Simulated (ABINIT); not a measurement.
# Band structure of BaH₂

BaH₂, hexagonal, space group P6₃/mmc (No. 194), a = 4.462 Å and c = 6.055 Å. The bands below were taken from a PBEsol calculation by ABINIT (a plane-wave cutoff of 871 eV). Dots are the computed points. Zero is the top of the valence band.

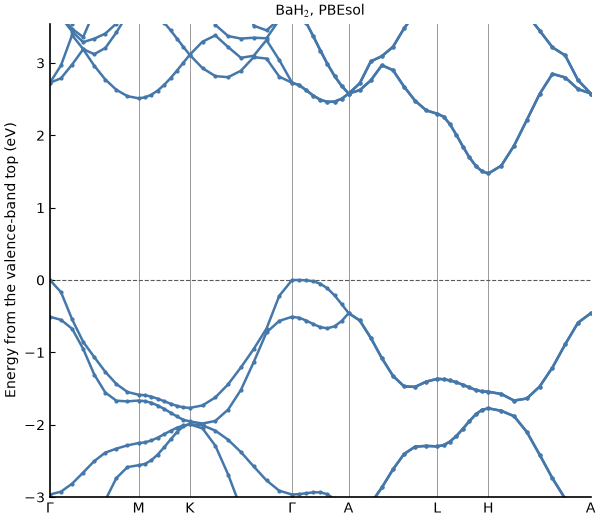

Along this path the valence-band top lies at Γ and the conduction-band bottom at H. The gap between them is 1.47 eV and indirect; the smallest vertical gap is 2.54 eV, between Γ and A (about 50 % of the way from Γ). PBEsol as a rule gives too small a gap, so the measured one is probably larger. The run leaves out spin–orbit coupling, which splits some of these bands by up to a few tenths of an eV.

Wall times in the study that this comes from, which may hold more runs than are used here (ABINIT, PBEsol, BaH2, 6 atoms, cutoff 32 Ha), all on 4 MPI ranks of Arm Neoverse V2, shared host:

| run | k-mesh | wall time |
| --- | --- | --- |
| SCF | 6×6×4 | 21 s |
| bands | – | 30 s |

Each time is that of one step. Some steps read the files of earlier runs, which need not all be listed here.
